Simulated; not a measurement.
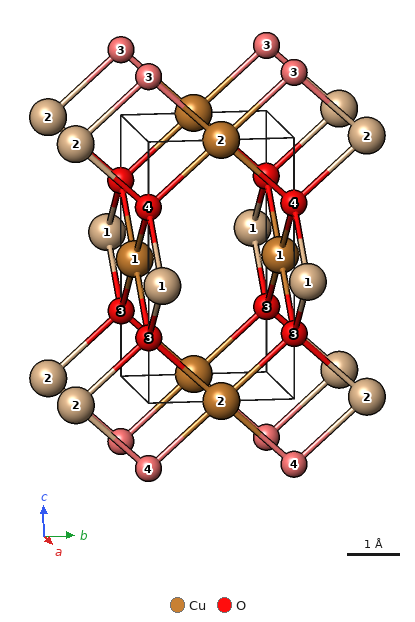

**Figure 1.** The input geometry (ball-and-stick view of the cell of the calculation, seen slightly off an axis; neighbours outside the cell are drawn fainter; atoms are numbered from 1 in the order of the input). Near neighbours in the crystal (not all of them lie inside the picture): Cu has 4 O at 1.94 Å; O has 4 Cu at 1.94 Å.

## Geometry relaxation, with input and output: CuO (part 1 of 2)

CuO (4 atoms in the cell), computed with DFT, PBE, plane-wave PAW, default files, scalar-relativistic, spin-polarised.

The structure derives from a Materials Project entry. It belongs to a series of runs on one base structure; here: ions relaxed at fixed cell. Figures and captions count atoms from 1; the log counts them from 0 in places.

## The input
```yaml
crystal:
  lattice:
    - [2.0498977348, -2.0222686959, 0.0]
    - [2.0498977348, 2.0222686959, 0.0]
    - [-0.0245657288, 0.0, 5.1763391994]
  atoms:
    - { symbol: Cu, position: [0.5, 0.0, 0.5], spin: 1.0 }
    - { symbol: Cu, position: [0.0, 0.5, 0.0], spin: 1.0 }
    - { symbol: O, position: [0.998376095, 0.001623905, 0.25] }
    - { symbol: O, position: [0.001623905, 0.998376095, 0.75] }
magnetization:
  spin_polarized: true
kpoints:
  mp_grid: { grid: [16, 16, 9] }
scf:
  occupations: { method: fermi_dirac, width: 0.05 }
hamiltonian:
  xc: pbe
  pseudopotentials: { kind: paw }
output:
  forces: true
  stress: true
  populations: true
  efg:
    quadrupole_moments_barn: { Cu: -0.22, O: -0.02558 }
    contact_densities: true
  write_density: true
  write_potential: true
  elf: true
  volumetric_format: npy
relax:
  f_tol: 0.02
  max_steps: 60
```

Machine: 4 threads of Intel Xeon (Granite Rapids), 64 GiB of memory available, shared host.

Launch command:
```bash
dft run input.yaml --threads 4 --pin off --max-ram 8192MiB --backend cpu --events-out ev --progress --plain --runs-dir out
```

## What the program printed
```
Warning: output.stress: scf.convergence.dr2_threshold = 1e-7 eV (the SCF's general default) is looser than the 4e-10 eV advised for a printed stress (1e-10 eV for each atom of the cell: 4). What an SCF threshold leaves in a stress goes as its square root, and in the free energy as the threshold itself, and one threshold admits the most on a small cell: of the crystals measured, under no hybrid functional and no lock of the moments, on runs that ended without the residual-converged pass, on stresses that held no estimate of that error, the worst erred by over 100 MPa in a component at 1e-7 eV an atom and by under 5 at 1e-10. Every solve of this run answers to scf.convergence.dr2_threshold, and the tensor of one is reported: a single SCF on the reported geometry and on this run's grids (its basis.xc_grid and basis.ecutrho_ratio typed), with scf.convergence.dr2_threshold at 4e-10 eV or tighter, prints it and tightens no other solve. Else set scf.convergence.dr2_threshold to 4e-10 eV or tighter. The threshold is an SCF's pass mark: one that does not reach it within its budget of iterations ends unconverged, or closes short of it on a stop that the run arms, and scf.convergence.dr2_threshold's page says what that costs each kind of run
Engine: dft, x86_64-unknown-linux-gnu
Pseudopotentials: kind: paw
Pseudopotential: Cu, paw, valence charge 19, recommended cutoff 420 eV (normal), Cu.paw
Pseudopotential: O, paw, valence charge 6, recommended cutoff 420 eV (normal), O.paw
Functional definition: PBE
  parameter kappa = 0.804
  parameter beta = 0.06672455060314922
  exchange = pbe_x(kappa = kappa, mu = beta*pi^2/3)
  correlation = pbe_c(beta = beta)
Crystal: 4 atoms, lattice volume = 42.916 Å³
Basis set: ecut = 420 eV, 827 PW (Γ), exchange–correlation on 40×40×72 points (8 copies of the dense FFT grid, shifted against one another)
Bands: 32, of which v1, the nominal top of the filled ones, is band 25 counted from 1 (24 counted from 0)
Symmetry: 4 space group operations
Space group: C2/c (ITA 15), of the structure as read, at distance tolerance 3.5e-5 Å
Magnetic group: BNS 15.85 (UNI 92), of the structure as read, at distance tolerance 3.5e-5 Å
k-points: 617 of 2304
Non-local potential: Cu, projectors of the file, l = 0: 3, l = 1: 2, l = 2: 3, l = 3: 1
Non-local potential: O, projectors of the file, l = 0: 2, l = 1: 2, l = 2: 1
PAW form: soft (Blöchl's): semilocal exchange-correlation on the pseudo side does not see the compensation charge
PAW one-centre angular grid: Cu, 590 points (default); XC on 64 Gauss nodes
PAW one-centre angular grid: O, 110 points (default); XC on 64 Gauss nodes
Initial density: superposition of atomic densities (chi_scale 0.1, normalization cell, long waves kept (reshape's long-wave potential 0.00 eV rms))
Starting moments: Σ|m| = 2 μB on 2 of 4 sites
Initial wavefunctions: pseudopotential atomic-orbital guess
Functional: x = pbe(κ = 0.804, μ = 0.2195149727645171), c = pbe(β = 0.06672455060314922)
iter 1 solved again at ethr=5.05e-4 eV; its pass at ethr=3.10e-3 eV (dr2=2.53e-1 eV) is discarded
SCF iter   1: F=—  HF=-14381.908712 eV  |F-HF|=—  |Δ(HF+E_count)|=         —  Δρ=8.17e-2 (↑8.17e-2 ↓7.62e-2)  dr2=2.54e-1  dr2_m=2.19e0  M=0.655 μB ∫|m|=0.714 μB  β_m=0.30  ethr=5.05e-4  ⟨swp⟩=1.1  Hψ=190858  notcnv=0
preconditioner: auto → Kerker (q_TF=auto, 2.799 Å⁻¹)  [metal: Δε(μ)=0.001 eV  Ē_g=13.326 eV  σ=0.050 eV  W_gap=0.01  n_scr=16 (ndim 8)  ℏωp=33.1 eV  f_vac=0.004  D(μ)=2.18/eV (n_scr^D=16)]
spin=Collinear: Kerker preconditioning applied to the charge; magnetization (m = ρ↑ − ρ↓) channel mixes plain (no charge-response kernel on spin).
SCF iter   2: F=—  HF=-14382.179986 eV  |F-HF|=—  |Δ(HF+E_count)|=   2.71e-1  Δρ=6.46e-2 (↑6.46e-2 ↓5.02e-2)  dr2=1.81e-1  dr2_m=1.15e0  M=0.636 μB ∫|m|=0.691 μB  β_m=0.30  ethr=5.05e-4  ⟨swp⟩=2.3  Hψ=51831  notcnv=0
SCF iter   3: F=—  HF=-14382.346838 eV  |F-HF|=—  |Δ(HF+E_count)|=   1.67e-1  Δρ=4.89e-2 (↑4.89e-2 ↓3.68e-2)  dr2=1.06e-1  dr2_m=6.52e-1  M=0.593 μB ∫|m|=0.645 μB  β_m=0.30  ethr=3.63e-4  ⟨swp⟩=2.0  Hψ=51219  notcnv=0  defer=775
SCF iter   4: F=—  HF=-14382.474300 eV  |F-HF|=—  |Δ(HF+E_count)|=   1.27e-1  Δρ=3.38e-2 (↑3.38e-2 ↓2.66e-2)  dr2=2.35e-2  dr2_m=3.57e-1  M=0.566 μB ∫|m|=0.615 μB  β_m=0.30  ethr=2.13e-4  ⟨swp⟩=2.1  Hψ=63762  notcnv=0  defer=893
SCF iter   5: F=—  HF=-14382.489056 eV  |F-HF|=—  |Δ(HF+E_count)|=   1.48e-2  Δρ=2.46e-2 (↑2.46e-2 ↓2.38e-2)  dr2=2.22e-3  dr2_m=2.29e-1  M=0.513 μB ∫|m|=0.560 μB  β_m=0.30  ethr=4.69e-5  ⟨swp⟩=1.5  Hψ=50760  notcnv=0  defer=1792
SCF iter   6: F=—  HF=-14382.504979 eV  |F-HF|=—  |Δ(HF+E_count)|=   1.59e-2  Δρ=1.95e-2 (↑1.91e-2 ↓1.95e-2)  dr2=1.95e-4  dr2_m=1.46e-1  M=0.470 μB ∫|m|=0.514 μB  β_m=0.30  ethr=4.45e-6  ⟨swp⟩=2.0  Hψ=75053  notcnv=0  defer=1792
SCF iter   7: F=—  HF=-14382.513754 eV  |F-HF|=—  |Δ(HF+E_count)|=   8.78e-3  Δρ=1.67e-2 (↑1.47e-2 ↓1.67e-2)  dr2=1.23e-3  dr2_m=9.71e-2  M=0.430 μB ∫|m|=0.470 μB  β_m=0.30  ethr=3.91e-7  ⟨swp⟩=2.0  Hψ=62696  notcnv=0  defer=1794
SCF iter   8: F=—  HF=-14382.519220 eV  |F-HF|=—  |Δ(HF+E_count)|=   5.47e-3  Δρ=1.28e-2 (↑1.28e-2 ↓1.27e-2)  dr2=1.43e-4  dr2_m=6.37e-2  M=0.397 μB ∫|m|=0.435 μB  β_m=0.30  ethr=3.91e-7  ⟨swp⟩=2.1  Hψ=64069  notcnv=0  defer=1795
SCF iter   9: F=—  HF=-14382.523314 eV  |F-HF|=—  |Δ(HF+E_count)|=   4.09e-3  Δρ=1.13e-2 (↑1.01e-2 ↓1.13e-2)  dr2=5.63e-4  dr2_m=4.51e-2  M=0.362 μB ∫|m|=0.398 μB  β_m=0.30  ethr=2.85e-7  ⟨swp⟩=2.0  Hψ=65615  notcnv=0  defer=1797
Mixer restart at iter 9: flushing history
spin-set hold released at iteration 9 (site moments contracting): the magnetisation degrees of freedom join the quasi-Newton model from the next iteration; the mixer history was flushed
SCF iter  10: F=—  HF=-14382.526102 eV  |F-HF|=—  |Δ(HF+E_count)|=   2.79e-3  Δρ=9.45e-3 (↑8.64e-3 ↓9.45e-3)  dr2=3.03e-4  dr2_m=3.21e-2  M=0.332 μB ∫|m|=0.365 μB  β_m=0.40  ethr=2.85e-7  ⟨swp⟩=2.1  Hψ=55520  notcnv=0  defer=1799
SCF iter  11: F=—  HF=-14382.533504 eV  |F-HF|=—  |Δ(HF+E_count)|=   7.40e-3  Δρ=4.73e-3 (↑4.12e-3 ↓4.73e-3)  dr2=2.03e-4  dr2_m=7.67e-3  M=0.212 μB ∫|m|=0.236 μB  β_m=0.82  ethr=2.85e-7  ⟨swp⟩=2.0  Hψ=69770  notcnv=0  defer=1801
SCF iter  12: F=—  HF=-14382.539351 eV  |F-HF|=—  |Δ(HF+E_count)|=   5.85e-3  Δρ=2.82e-3 (↑2.82e-3 ↓2.33e-3)  dr2=6.18e-3  dr2_m=3.17e-4  M=0.062 μB ∫|m|=0.071 μB  β_m=0.65  ethr=2.85e-7  ⟨swp⟩=2.9  Hψ=84285  notcnv=0  defer=1802
SCF iter  13: F=—  HF=-14382.537872 eV  |F-HF|=—  |Δ(HF+E_count)|=   1.48e-3  Δρ=1.11e-3 (↑1.01e-3 ↓1.11e-3)  dr2=2.35e-4  dr2_m=3.44e-4  M=0.066 μB ∫|m|=0.075 μB  β_m=0.74  ethr=2.85e-7  ⟨swp⟩=3.0  Hψ=83710  notcnv=0  defer=1830
SCF iter  14: F=—  HF=-14382.538261 eV  |F-HF|=—  |Δ(HF+E_count)|=   3.89e-4  Δρ=2.99e-4 (↑2.99e-4 ↓2.91e-4)  dr2=1.87e-5  dr2_m=2.57e-5  M=0.014 μB ∫|m|=0.016 μB  β_m=0.87  ethr=2.85e-7  ⟨swp⟩=2.2  Hψ=71253  notcnv=0  defer=1896
SCF iter  15: F=—  HF=-14382.538291 eV  |F-HF|=—  |Δ(HF+E_count)|=   3.05e-5  Δρ=1.41e-4 (↑1.38e-4 ↓1.41e-4)  dr2=1.48e-5  dr2_m=9.76e-7  M=0.002 μB ∫|m|=0.002 μB  β_m=0.94  ethr=2.00e-8  ⟨swp⟩=8.6  Hψ=305429  notcnv=0
SCF iter  16: F=—  HF=-14382.538289 eV  |F-HF|=—  |Δ(HF+E_count)|=   2.04e-6  Δρ=4.44e-5 (↑4.44e-5 ↓2.59e-5)  dr2=1.54e-6  dr2_m=3.69e-8  M=0.000 μB ∫|m|=0.000 μB  β_m=0.83  ethr=2.00e-8  ⟨swp⟩=6.0  Hψ=251564  notcnv=0
SCF iter  17: F=-14382.538289 eV  HF=-14382.538289 eV  |F-HF|=4.29e-8  |Δ(HF+E_count)|=   3.13e-7  Δρ=6.86e-6 (↑6.44e-6 ↓6.86e-6)  dr2=3.76e-8  dr2_m=1.80e-9  M=0.000 μB ∫|m|=0.000 μB  ethr=3.09e-9  ⟨swp⟩=7.5  Hψ=228698  notcnv=0
WARN: the starting moments were not kept: the SCF closed with an absolute magnetisation of 6.5e-5 μB, where they sum to 2 μB in size (2 sites). That is at most 0.1 of that sum. Measured as dr2_m measures the in/out step, that magnetisation stands 1.9e-9 eV from none, at or under the dr2_threshold of 1.0e-5 eV: it is no larger than a step whose dr2_m would equal this threshold. The system may hold no moment; this SCF shows only that its start led to no more than that. To try another start: raise the starting moments (crystal.atoms[].spin, magnetization.per_species, magnetization.initial_magnetization, or on a non-collinear deck that types none of these the spinor_matrix: blocks that start its atoms; where the total moment is fixed, keep their sum and leave initial_magnetization as it is; typed ones take the place of any that the run laid by itself, positive ones on a crystal's lanthanoids without a Hubbard term where scf.initial_density.shell_occupations: [] is typed) or, if the notice of its spin-set hold's release reads "site moments contracting" or "site moments show no strong build", lengthen the hold (scf.mixing.spin_hold: { on: { confirm: 4 } }). Each may lead to a state that holds a moment. A second SCF, from the converged charge density, with the starting moments and any scf.initial_density.shell_occupations laid on it anew, would have followed, and was not run: the deck does not ask for one (magnetization.retry_lost_moments is false, the default). To let it run, set magnetization.retry_lost_moments: true and run the deck again, where that key's refused combinations let it; where memory then withholds it, that run's warning says so.
SCF 1 converged in 17 iterations: F = -14382.538289 eV  dr2 = 3.76e-8
  greatest PAW one-centre occupation: 1.000 electrons in one spin orbital (limit 2), on the Cu atom at site 1 (counted from 0), in its partial waves of l = 0
relax step   1: F+E_penalty+E_count = -14382.53828895 eV  Δ(F+E_penalty+E_count) = +0.000e0 eV  max|allowed force component| = 6.734e-3 eV/Å  Δτ_max = 0.0000 Å  (17 SCF iters, dr2 threshold 1.00e-5 eV, accepted)
Initial density: handed on by an earlier stage of this run
Starting moments: Σ|m| = 2 μB on 2 of 4 sites; this step starts from the density that it was given
Initial wavefunctions: those handed on with the density
iter 1 solved again at ethr=7.52e-11 eV; its pass at ethr=3.10e-3 eV (dr2=3.76e-8 eV) is discarded
SCF iter   1: F=—  HF=-14382.538289 eV  |F-HF|=—  |Δ(HF+E_count)|=         —  Δρ=6.86e-6 (↑6.44e-6 ↓6.86e-6)  dr2=3.76e-8  dr2_m=1.80e-9  M=0.000 μB ∫|m|=0.000 μB  β_m=0.30  ethr=7.52e-11  ⟨swp⟩=1.0  Hψ=109369  notcnv=0  defer=1896
preconditioner: auto → Kerker (q_TF=auto, 2.799 Å⁻¹)  [metal: Δε(μ)=0.001 eV  Ē_g=13.216 eV  σ=0.050 eV  W_gap=0.01  n_scr=16 (ndim 8)  ℏωp=33.1 eV  f_vac=0.037  D(μ)=2.15/eV (n_scr^D=16)]
spin=Collinear: Kerker preconditioning applied to the charge; magnetization (m = ρ↑ − ρ↓) channel mixes plain (no charge-response kernel on spin).
iter 2 did not close the SCF: its close was put off for a magnetic moment that had not settled (scf_convergence_deferred on its scf_iter line)
SCF iter   2: F=-14382.538289 eV  HF=-14382.538289 eV  |F-HF|=2.10e-8  |Δ(HF+E_count)|=   2.58e-8  Δρ=5.71e-6 (↑5.71e-6 ↓5.52e-6)  dr2=2.98e-8  dr2_m=1.20e-9  M=0.000 μB ∫|m|=0.000 μB  β_m=0.65  ethr=7.52e-11  ⟨swp⟩=6.0  Hψ=187179  notcnv=0
iter 3 did not close the SCF: its close was put off for a magnetic moment that had not settled (scf_convergence_deferred on its scf_iter line)
SCF iter   3: F=-14382.538289 eV  HF=-14382.538289 eV  |F-HF|=2.80e-9  |Δ(HF+E_count)|=   2.49e-8  Δρ=2.70e-6 (↑2.39e-6 ↓2.70e-6)  dr2=4.57e-9  dr2_m=5.59e-11  M=0.000 μB ∫|m|=0.000 μB  β_m=0.63  ethr=5.96e-11  ⟨swp⟩=5.0  Hψ=203326  notcnv=0
iter 4 did not close the SCF: its close was put off for a magnetic moment that had not settled (scf_convergence_deferred on its scf_iter line)
SCF iter   4: F=-14382.538289 eV  HF=-14382.538289 eV  |F-HF|=4.05e-9  |Δ(HF+E_count)|=   1.80e-9  Δρ=1.87e-6 (↑1.87e-6 ↓1.53e-6)  dr2=4.52e-9  dr2_m=5.71e-11  M=0.000 μB ∫|m|=0.000 μB  β_m=0.55  ethr=9.14e-12  ⟨swp⟩=4.0  Hψ=196450  notcnv=0
SCF iter   5: F=-14382.538289 eV  HF=-14382.538289 eV  |F-HF|=1.20e-10  |Δ(HF+E_count)|=  1.15e-10  Δρ=8.08e-7 (↑8.08e-7 ↓5.06e-7)  dr2=7.96e-10  dr2_m=4.16e-11  M=0.000 μB ∫|m|=0.000 μB  ethr=9.04e-12  ⟨swp⟩=4.0  Hψ=180014  notcnv=0
the starting moments were not kept: the SCF closed with an absolute magnetisation of 1.9e-5 μB, where they sum to 2 μB in size (2 sites). That is at most 0.1 of that sum. Measured as dr2_m measures the in/out step, that magnetisation stands 2.7e-10 eV from none, at or under the dr2_threshold of 1.0e-7 eV: it is no larger than a step whose dr2_m would equal this threshold.
SCF 2 converged in 5 iterations: F = -14382.538289 eV  dr2 = 7.96e-10
relax step   2: F+E_penalty+E_count = -14382.53828896 eV  Δ(F+E_penalty+E_count) = -9.575e-9 eV  max|allowed force component| = 6.734e-3 eV/Å  Δτ_max = 0.0000 Å  (5 SCF iters, accepted)
```

The run behind this (4 atoms in its input) took 33 s of wall time on 4 threads of Intel Xeon 6975P-C (Granite Rapids). The machine was shared, and the program was a development build.
